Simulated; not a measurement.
# Charge state −1 of H_i (bond centre, by S) in CdS (F-43m)

Aim: the structure, spin and electronic states of H_i (bond centre, by S) in CdS (F-43m) with charge −1. The model is a cell of 54 host atoms with 1 H put in.

Calculated with an electronic-structure code; plane-wave PAW DFT, r2SCAN; relaxation and single points of a defect supercell at fixed charge in a uniform background.

**1. The structure**

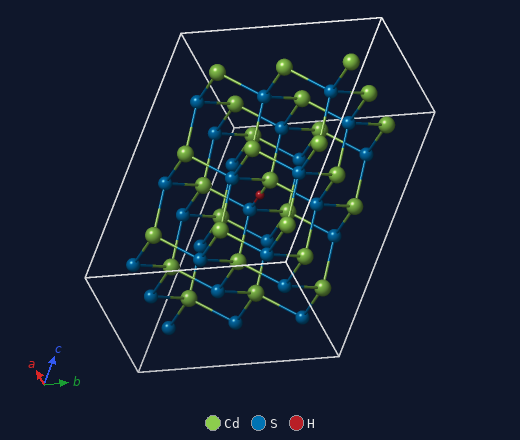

Start, viewed from a free direction; cadmium green, sulfur blue, hydrogen red.

The cell holds 55 atoms: 27 Cd, 27 S and 1 H. Cell: a = 12.471 Å, b = 12.471 Å, c = 12.471 Å, α = 60.0°, β = 60.0°, γ = 60.0°. It derives from CdS (space group F-43m). Nearest the centre at fractional (0.292, 0.625, 0.625): H55 at 0.00 Å, Cd35 at 1.27 Å, S10 at 1.27 Å, S28 at 3.20 Å, S16 at 3.20 Å, S12 at 3.20 Å, Cd29 at 3.20 Å, Cd33 at 3.20 Å. The cell carries charge −1.

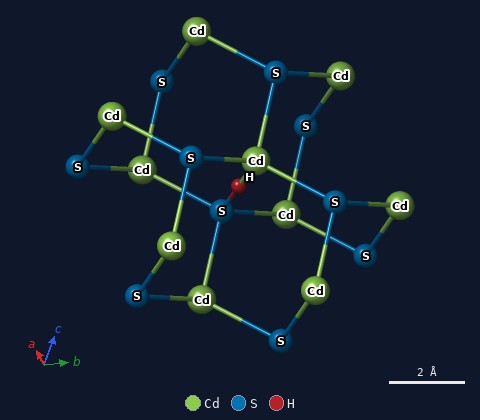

The atoms within 5 Å of the centre.

As a file:

```xyz
55
Lattice="0.0000 8.8180 8.8180 8.8180 0.0000 8.8180 8.8180 8.8180 0.0000" Properties=species:S:1:pos:R:3 pbc="T T T"
Cd    0.0000    0.0000    0.0000
S     4.4090    4.4090    4.4090
Cd    2.9393    2.9393    0.0000
S     7.3484    7.3484    4.4090
Cd    5.8787    5.8787    0.0000
S    10.2877   10.2877    4.4090
Cd    2.9393    0.0000    2.9393
S     7.3484    4.4090    7.3484
Cd    5.8787    2.9393    2.9393
S    10.2877    7.3484    7.3484
Cd    8.8180    5.8787    2.9393
S    13.2270   10.2877    7.3484
Cd    5.8787    0.0000    5.8787
S    10.2877    4.4090   10.2877
Cd    8.8180    2.9393    5.8787
S    13.2270    7.3484   10.2877
Cd   11.7574    5.8787    5.8787
S    16.1664   10.2877   10.2877
Cd    0.0000    2.9393    2.9393
S     4.4090    7.3484    7.3484
Cd    2.9393    5.8787    2.9393
S     7.3484   10.2877    7.3484
Cd    5.8787    8.8180    2.9393
S    10.2877   13.2270    7.3484
Cd    2.9393    2.9393    5.8787
S     7.3484    7.3484   10.2877
Cd    5.8787    5.8787    5.8787
S    10.2877   10.2877   10.2877
Cd    8.8180    8.8180    5.8787
S    13.2270   13.2270   10.2877
Cd    5.8787    2.9393    8.8180
S    10.2877    7.3484   13.2270
Cd    8.8180    5.8787    8.8180
S    13.2270   10.2877   13.2270
Cd   11.7574    8.8180    8.8180
S    16.1664   13.2270   13.2270
Cd    0.0000    5.8787    5.8787
S     4.4090   10.2877   10.2877
Cd    2.9393    8.8180    5.8787
S     7.3484   13.2270   10.2877
Cd    5.8787   11.7574    5.8787
S    10.2877   16.1664   10.2877
Cd    2.9393    5.8787    8.8180
S     7.3484   10.2877   13.2270
Cd    5.8787    8.8180    8.8180
S    10.2877   13.2270   13.2270
Cd    8.8180   11.7574    8.8180
S    13.2270   16.1664   13.2270
Cd    5.8787    5.8787   11.7574
S    10.2877   10.2877   16.1664
Cd    8.8180    8.8180   11.7574
S    13.2270   13.2270   16.1664
Cd   11.7574   11.7574   11.7574
S    16.1664   16.1664   16.1664
H    11.0225    8.0832    8.0832
```

Screening for the image-charge correction: ε∞ = 6.49, ε0 = 10.34, computed on the host (DFPT, PBEsol, on the r2SCAN cell), and a cell off the functional's own equilibrium shifts the ionic part.

The cell's shortest repeat is 12.5 Å.

**2. Geometry, r2SCAN**

Random displacements of about 0.05 Å break the site symmetry at the start, so that the relaxation can reach a distorted minimum if there is one. Forces are taken at one point at (¼, ¼, ¼). The cell holds 1 electron more than the neutral one, with a uniform background that keeps it neutral on the whole.

qm1.relax/input.yaml

```yaml
crystal:
  lattice:
    - [0.0, 2.93934313, 2.93934313]
    - [2.93934313, 0.0, 2.93934313]
    - [2.93934313, 2.93934313, 0.0]
  atoms:
    - { symbol: Cd, position: [0.0, 0.0, 0.0] }
    - { symbol: S, position: [0.75, 0.75, 0.75] }
  supercell: [3, 3, 3]
  defects: [{ interstitial: { symbol: H, position: [0.291667, 0.625, 0.625] } }]
total_charge: -1
basis:
  ecutwfc: 500
  xc_grid: 2
hamiltonian:
  xc: r2scan
  pseudopotentials: { kind: paw, paw: { folder: soft_1 } }
kpoints:
  mp_grid: { grid: [1, 1, 1], shift: [0.25, 0.25, 0.25] }
scf:
  occupations: { method: fixed }
  max_iter: 60
output:
  forces: true
  charged_corrections: { epsilon: 6.49, static_epsilon: 10.34 }
relax:
  f_tol: 0.02
  max_steps: 80
  random_displacement: { amplitude: 0.05, seed: 8543 }
checkpoint:
  write: "../qm1.relax.run"
  compress: false
  write_wavefunctions: true
  write_every: 100000
```

Command:

```bash
$ dft run input.yaml --threads 4 --pin off --max-ram 15073MiB --backend cpu --events-out ev --progress --plain --runs-dir out
```

Numbers of over 12 decimals in the logs are rounded to 6 here.

Output:

```text
[... repeated set-up lines and file paths are left out, and long positions are rounded to six places ...]
Engine: dft, aarch64-unknown-linux-gnu
Pseudopotentials: kind: paw
Pseudopotential: Cd, paw, valence charge 20, recommended cutoff 500 eV (meta_gga), soft_1/Cd.paw
Pseudopotential: S, paw, valence charge 6, recommended cutoff 500 eV (meta_gga), soft_1/S.paw
Pseudopotential: H, paw, valence charge 1, recommended cutoff 500 eV (meta_gga), soft_1/H.paw
Functional definition: r2SCAN
  parameter k0 = 0.174
  parameter k1 = 0.065
  parameter a1 = 4.9479
  exchange = r2scan_x(k0 = k0, k1 = k1, a1 = a1)
  correlation = r2scan_c
Crystal: 55 atoms, lattice volume = 1371.338 Å³
Basis set: ecut = 500 eV, 34717 PW (Γ), exchange–correlation on 192×192×192 points (8 copies of the dense FFT grid, shifted against one another)
Bands: 423, of which v1, the nominal top of the filled ones, is band 352 counted from 1 (351 counted from 0)
Symmetry: 1 space group operations
k-points: 1
Non-local potential: Cd, projectors of the file, l = 0: 3, l = 1: 2, l = 2: 2, l = 3: 1
Non-local potential: S, projectors of the file, l = 0: 2, l = 1: 2, l = 2: 1
Non-local potential: H, projectors of the file, l = 0: 2, l = 1: 1
PAW form: soft (Blöchl's): semilocal exchange-correlation on the pseudo side does not see the compensation charge
PAW frozen core: Cd, regenerated for the run's functional (the file was generated under x = pbe(κ = 0.804, μ = 0.219515), c = pbe(β = 0.066725))
PAW frozen core: S, regenerated for the run's functional (the file was generated under x = pbe(κ = 0.804, μ = 0.219515), c = pbe(β = 0.066725))
PAW one-centre angular grid: Cd, 590 points (default); XC on 160 Gauss nodes
PAW one-centre angular grid: S, 302 points (default); XC on 160 Gauss nodes
PAW one-centre angular grid: H, 302 points (default); XC on 160 Gauss nodes
Initial density: superposition of atomic densities (chi_scale 0.1, normalization cell, long waves kept (reshape's long-wave potential 0.03 eV rms))
Initial wavefunctions: pseudopotential atomic-orbital guess
Functional: x = r2scan, c = r2scan; τ floored in thin density (d = 2e-4 eV/Å³)
iter 1 solved again at ethr=1.57e-3 eV; its pass at ethr=3.10e-3 eV (dr2=1.11e1 eV) is discarded
SCF iter   1: F=—  HF=-247743.270866 eV  |F-HF|=—  |Δ(HF+E_count)|=         —  Δρ=2.95e-2  dr2=1.10e1  dr2_τ=6.00e-1  ethr=1.57e-3  ⟨swp⟩=1.0  Hψ=1854  notcnv=0  defer=63
preconditioner: auto → Resta (q_TF=auto, 2.441 Å⁻¹)  ε∞=4.3  [insulator: Δε(μ)=1.170 eV  Ē_g=12.230 eV  n_scr=330 (ndim 8)  ℏωp=22.2 eV  f_vac=0.078  ε∞_Penn≈4.3]
SCF iter   2: F=—  HF=-247743.026008 eV  |F-HF|=—  |Δ(HF+E_count)|=   2.45e-1  Δρ=1.61e-2  dr2=3.01e0  dr2_τ=1.99e-1  ethr=1.57e-3  ⟨swp⟩=3.0  Hψ=580  notcnv=0  defer=69
SCF iter   3: F=—  HF=-247743.467587 eV  |F-HF|=—  |Δ(HF+E_count)|=   4.42e-1  Δρ=4.14e-3  dr2=2.13e-1  dr2_τ=6.60e-3  ethr=4.27e-4  ⟨swp⟩=3.0  Hψ=690  notcnv=0  defer=69
SCF iter   4: F=—  HF=-247743.483850 eV  |F-HF|=—  |Δ(HF+E_count)|=   1.63e-2  Δρ=1.03e-3  dr2=1.45e-2  dr2_τ=9.50e-4  ethr=3.03e-5  ⟨swp⟩=3.0  Hψ=607  notcnv=0  defer=69
SCF iter   5: F=—  HF=-247743.487923 eV  |F-HF|=—  |Δ(HF+E_count)|=   4.07e-3  Δρ=3.13e-4  dr2=1.56e-3  dr2_τ=9.03e-5  ethr=2.06e-6  ⟨swp⟩=2.0  Hψ=606  notcnv=0  defer=69
SCF iter   6: F=—  HF=-247743.488161 eV  |F-HF|=—  |Δ(HF+E_count)|=   2.39e-4  Δρ=7.32e-5  dr2=9.95e-5  dr2_τ=5.14e-6  ethr=2.22e-7  ⟨swp⟩=2.0  Hψ=775  notcnv=0  defer=69
SCF iter   7: F=-247743.488193 eV  HF=-247743.488196 eV  |F-HF|=2.67e-6  |Δ(HF+E_count)|=   3.49e-5  Δρ=2.49e-5  dr2=9.07e-6  dr2_τ=5.50e-7  ethr=1.42e-9  ⟨swp⟩=5.0  Hψ=1592  notcnv=0
SCF 1 converged in 7 iterations: F = -247743.488193 eV  dr2 = 9.07e-6
  greatest PAW one-centre occupation: 1.002 electrons in one spin orbital (limit 2), on the Cd atom at site 34 (counted from 0), in its partial waves of l = 0
relax step   1: F+E_penalty+E_count = -247743.48819349 eV  Δ(F+E_penalty+E_count) = +0.000e0 eV  max|allowed force component| = 8.326e0 eV/Å  Δτ_max = 0.0000 Å  (7 SCF iters, dr2 threshold 1.00e-5 eV, accepted)
[... the SCF cycles and remarks between the steps are left out from here to the last step ...]
relax step   2: F+E_penalty+E_count = -247746.15121157 eV  Δ(F+E_penalty+E_count) = -2.663e0 eV  max|allowed force component| = 3.146e0 eV/Å  Δτ_max = 0.1615 Å  (6 SCF iters, dr2 threshold 1.00e-4 eV, accepted)
relax step   3: F+E_penalty+E_count = -247746.99297493 eV  Δ(F+E_penalty+E_count) = -8.418e-1 eV  max|allowed force component| = 1.141e0 eV/Å  Δτ_max = 0.1848 Å  (6 SCF iters, dr2 threshold 1.00e-4 eV, accepted)
relax step   4: F+E_penalty+E_count = -247747.27626175 eV  Δ(F+E_penalty+E_count) = -2.833e-1 eV  max|allowed force component| = 3.851e-1 eV/Å  Δτ_max = 0.2000 Å  (6 SCF iters, dr2 threshold 1.00e-4 eV, accepted)
relax step   5: F+E_penalty+E_count = -247747.35182495 eV  Δ(F+E_penalty+E_count) = -7.556e-2 eV  max|allowed force component| = 2.847e-1 eV/Å  Δτ_max = 0.1937 Å  (6 SCF iters, dr2 threshold 1.69e-5 eV, accepted)
relax step   6: F+E_penalty+E_count = -247747.36195807 eV  Δ(F+E_penalty+E_count) = -1.013e-2 eV  max|allowed force component| = 4.899e-2 eV/Å  Δτ_max = 0.1197 Å  (6 SCF iters, dr2 threshold 9.23e-6 eV, accepted)
relax step   7: F+E_penalty+E_count = -247747.36283293 eV  Δ(F+E_penalty+E_count) = -8.749e-4 eV  max|allowed force component| = 1.033e-1 eV/Å  Δτ_max = 0.0614 Å  (7 SCF iters, accepted)
relax step   8: F+E_penalty+E_count = -247747.36465917 eV  Δ(F+E_penalty+E_count) = -1.826e-3 eV  max|allowed force component| = 1.205e-2 eV/Å  Δτ_max = 0.0314 Å  (5 SCF iters, dr2 threshold 6.67e-7 eV, accepted)
iter 1 solved again at ethr=4.76e-11 eV; its pass at ethr=3.10e-3 eV (dr2=3.35e-7 eV) is discarded
SCF iter   1: F=—  HF=-247747.364659 eV  |F-HF|=—  |Δ(HF+E_count)|=         —  Δρ=4.39e-6  dr2=3.35e-7  dr2_τ=2.11e-8  ethr=4.76e-11  ⟨swp⟩=1.0  Hψ=1105  notcnv=0  defer=62
SCF iter   2: F=—  HF=-247747.364659 eV  |F-HF|=—  |Δ(HF+E_count)|=   5.12e-8  Δρ=2.38e-6  dr2=1.27e-7  dr2_τ=3.47e-9  ethr=4.76e-11  ⟨swp⟩=2.0  Hψ=713  notcnv=0  defer=62
SCF iter   3: F=-247747.364659 eV  HF=-247747.364659 eV  |F-HF|=5.65e-9  |Δ(HF+E_count)|=   6.87e-8  Δρ=9.85e-7  dr2=2.26e-8  dr2_τ=9.35e-10  ethr=1.42e-11  ⟨swp⟩=4.0  Hψ=1375  notcnv=0
SCF 9 converged in 3 iterations: F = -247747.364659 eV  dr2 = 2.26e-8
relax step   9: F+E_penalty+E_count = -247747.36465926 eV  Δ(F+E_penalty+E_count) = -9.121e-8 eV  max|allowed force component| = 1.209e-2 eV/Å  Δτ_max = 0.0000 Å  (3 SCF iters, accepted)
NSCF: frozen V_eff on 1 k-points
the band table was solved once a step of the walk had ended and its energy, with any forces and stress, was formed, with the checks that follow a solve (1705 applications of the Hamiltonian). They found nothing against the state; [...]
iter 1 solved again at ethr=3.26e-12 eV; its pass at ethr=3.10e-3 eV (dr2=2.30e-8 eV) is discarded
SCF iter   1: F=—  HF=-247747.364659 eV  |F-HF|=—  |Δ(HF+E_count)|=         —  Δρ=9.85e-7  dr2=2.26e-8  dr2_τ=9.36e-10  ethr=3.26e-12  ⟨swp⟩=2.0  Hψ=1347  notcnv=0
SCF iter   2: F=-247747.364659 eV  HF=-247747.364659 eV  |F-HF|=4.02e-9  |Δ(HF+E_count)|=   4.63e-9  Δρ=5.97e-7  dr2=1.07e-8  dr2_τ=1.14e-10  ethr=3.21e-12  ⟨swp⟩=3.0  Hψ=1102  notcnv=0
SCF 10 converged in 2 iterations: F = -247747.364659 eV  dr2 = 1.07e-8
NSCF: frozen V_eff on 1 k-points
the band table was solved once a step of the walk had ended and its energy, with any forces and stress, was formed, with the checks that follow a solve (1191 applications of the Hamiltonian). They found nothing against the state; [...]
SCF converged after 2 iterations
Free energy (F): -247747.364659 eV
Harris-Foulkes:  -247747.364659 eV  (|F-HF|=4.02e-9)
Internal energy: -247747.364659 eV  (E = F + TS)
E sigma→0 (E₀):  -247747.364659 eV
Fermi energy:    8.273319 eV
--- Per-component energies (eV) ---
  E_band       = -14577.381327
  E_kinetic    = 14772.821538
  E_local      = -110502.480047  (includes V_loc(G=0)·N_el)
  E_nonlocal   = 4212.373226
  E_hartree    = 50310.503576
  E_xc         = -6297.159034
  E_vxc        = -8279.733060  (∫ρ·V_xc dr)
  E_paw        = -127951.823249  (= ΣΔE_a)
  E_vpaw       = -15918.476124  (= ΣTr[D̂ρ^β])
  E_aug_tail   = 0.000275  (compensation charges beyond the density's cutoff)
  E_vtau       = 517.105440  (kinetic-family band-sum trace: ∫τ·v_τ [+ j·A + Jᵃ·Aᵃ] dr)
  E_ewald      = -72273.388595
  E_core_change = -18.212349  (= ΣΔE_core)
  E_smearing   = -0.000000  (= −TS)
  E_closure    = -0.000000  (closes the sum)
  E_deformation_potential = -12.505988  (in the stress; not in F)
  Σ components = -247747.364659   (vs F -247747.364659, Δ=0.00e0)
--- Forces (eV/Å), atoms counted from 1 ---
  atom   1  Cd     0.00071311     0.00202349    -0.00132526
  atom   2  S     -0.00460054    -0.00370797     0.00044281
  [... 7 atoms left out ...]
  atom  10  S     -0.00077929     0.00082899     0.00055139
  [... 1 atom left out ...]
  atom  12  S      0.00077831    -0.00002866     0.01154754
  [... 3 atoms left out ...]
  atom  16  S      0.00313067     0.01097779     0.00441561
  atom  17  Cd     0.00335152    -0.00181902     0.00274141
  [... 10 atoms left out ...]
  atom  28  S      0.01210209     0.00241017    -0.00010914
  atom  29  Cd    -0.00016634    -0.00249660    -0.00625034
  [... 3 atoms left out ...]
  atom  33  Cd     0.00032961     0.00155708    -0.00312161
  [... 1 atom left out ...]
  atom  35  Cd     0.00292473    -0.00019820     0.00119993
  [... 15 atoms left out ...]
  atom  51  Cd    -0.00713662    -0.00155743     0.00447955
  [... 3 atoms left out ...]
  atom  55  H      0.00468897     0.00548616     0.00265514
  max |Σ_I F_I| component: 4.29e-4 eV/Å
--- Charged-cell corrections in eV (Makov–Payne, q = -1.000 e, ε = 10.340) ---
  F (periodic)     = -247747.364659  (uncorrected; the corrections below are reported, never added to it)
  E_corr1          = +0.181020  (monopole, q²α_M/2εL)
  F Makov-Payne    = -247747.183639  (F + E_corr1; no measured alignment; for a localised charge, not one spread in a band: unchecked)
  no potential alignment in this run, which stands beside a crystal: run the host's input off dft write-host-input, and read the two finished runs by dft place-levels (neither reads a slab, a wire or a sheet, whose cell leaves a vacuum)
--- Band table (eV) ---
  k-point 0: bands = ["-98.1965", "-97.8197", "-97.8193", "-97.8182", [... 415 left out ...] "13.9665", "13.9866", "14.0393", "14.0399"]
--- Relaxed structure (9 steps of the walk, 9 accepted, 0 SCFs on fresh bases) ---
  F+E_penalty+E_count = -247747.36465926 eV   max|allowed force component| = 1.209e-2 eV/Å
  atoms:
    - { symbol: Cd, position: [0.000287, 0.000507, 6.483343614278783e-5] }
    - { symbol: S, position: [0.249579, 0.249994, 0.250234] }
    [... 7 atoms left out ...]
    - { symbol: S, position: [0.238046, 0.571577, 0.570412] }
    [... 1 atom left out ...]
    - { symbol: S, position: [0.247053, 0.580183, 0.923417] }
    [... 3 atoms left out ...]
    - { symbol: S, position: [0.247387, 0.923013, 0.580271] }
    - { symbol: Cd, position: [-0.018204, 0.673243, 0.672383] }
    [... 10 atoms left out ...]
    - { symbol: S, position: [0.590190, 0.580320, 0.580025] }
    - { symbol: Cd, position: [0.340139, 0.315372, 0.672693] }
    [... 3 atoms left out ...]
    - { symbol: Cd, position: [0.339719, 0.673159, 0.314060] }
    [... 1 atom left out ...]
    - { symbol: Cd, position: [0.359186, 0.691887, 0.692446] }
    [... 15 atoms left out ...]
    - { symbol: Cd, position: [0.667681, 0.669581, 0.329130] }
    [... 3 atoms left out ...]
    - { symbol: H, position: [0.281993, 0.617136, 0.612966] }
```

It took 5.7 min on 4 threads of Arm Neoverse V2, shared host; peak memory 4.5 GiB.

The steps of the relaxation:

| step | energy less that of the first step (eV) | largest force component (eV/Å) |
| --- | --- | --- |
| 1 | 0.0000 | 8.3260 |
| 2 | -2.6630 | 3.1459 |
| 3 | -3.5048 | 1.1413 |
| 4 | -3.7881 | 0.3851 |
| 5 | -3.8636 | 0.2847 |
| 6 | -3.8738 | 0.0490 |
| 7 | -3.8746 | 0.1033 |
| 8 | -3.8765 | 0.0120 |
| 9 | -3.8765 | 0.0121 |

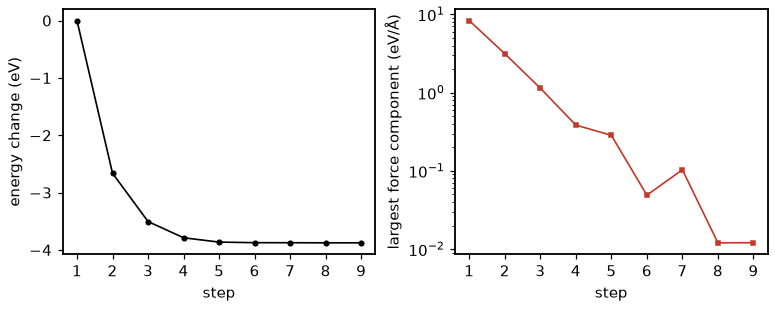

Energy and largest force along the relaxation.

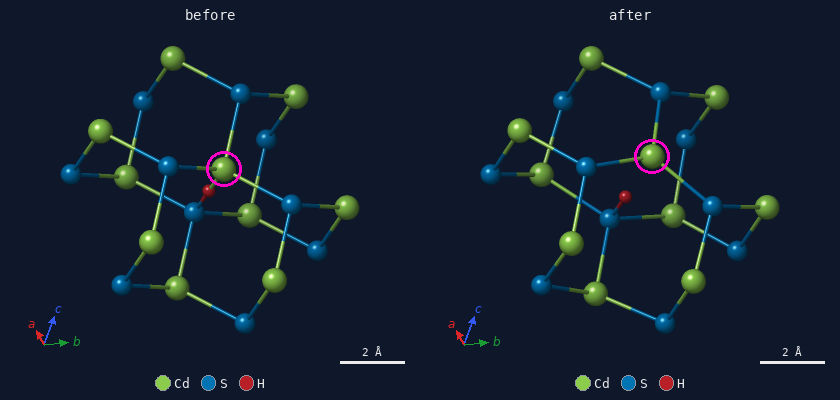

Before and after: the atoms that start within 5 Å of the centre. Cd35, which moves most, is ringed if it is among them.

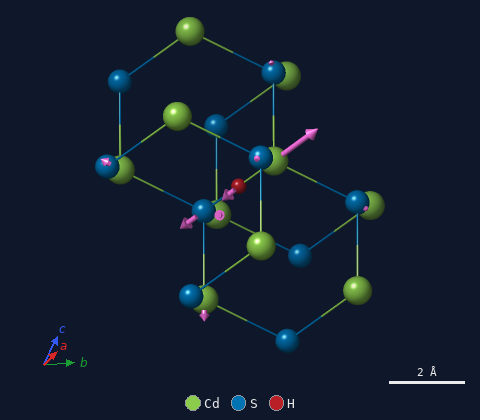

Displacements in the relaxation from the typed sites near the centre, exaggerated, the mean shift taken out; the longest in the cell stands for 0.78 Å.

The atoms that moved most (Å, from the sites as typed, ahead of the random displacement, the mean shift of all atoms taken out):

| atom | dx | dy | dz | length |
| --- | --- | --- | --- | --- |
| Cd35 | 0.453 | 0.457 | 0.449 | 0.784 |
| S10 | -0.215 | -0.217 | -0.211 | 0.371 |
| H55 | -0.172 | -0.189 | -0.156 | 0.300 |
| Cd33 | -0.110 | -0.112 | 0.112 | 0.192 |
| Cd17 | 0.111 | -0.108 | -0.104 | 0.187 |
| Cd29 | -0.102 | 0.115 | -0.100 | 0.184 |
| S12 | 0.035 | 0.036 | -0.056 | 0.075 |
| S28 | -0.053 | 0.033 | 0.032 | 0.070 |

The largest force component ends at 0.0121 eV/Å, within the tolerance of 0.02 eV/Å. The energy fell by 3.88 eV, counted from the randomly displaced start.

Neighbours of H55 at the end:

| atom | distance (Å) |
| --- | --- |
| S10 | 1.345 |
| Cd35 | 2.357 |
| Cd33 | 3.181 |
| Cd17 | 3.190 |
| Cd29 | 3.202 |
| S16 | 3.446 |
| S28 | 3.464 |
| S12 | 3.481 |

[end of part 1 of 2]

[Logs are printed without paths, hosts, clocks, repeated set-up lines and the standing remarks that a program may print on its own settings, such as how far it seeks lower states.]

[Hosts, paths, dates, database ids (printed as entryN), source tags and the programs' standing remarks are cut or masked in the printed files.]

[A defect's name tells the site on which it was built; relaxed atoms can leave that site.]

[For some hosts the program warned that the k-mesh of the response run may be too coarse for force constants and the static dielectric constant; such warnings are not shown here.]
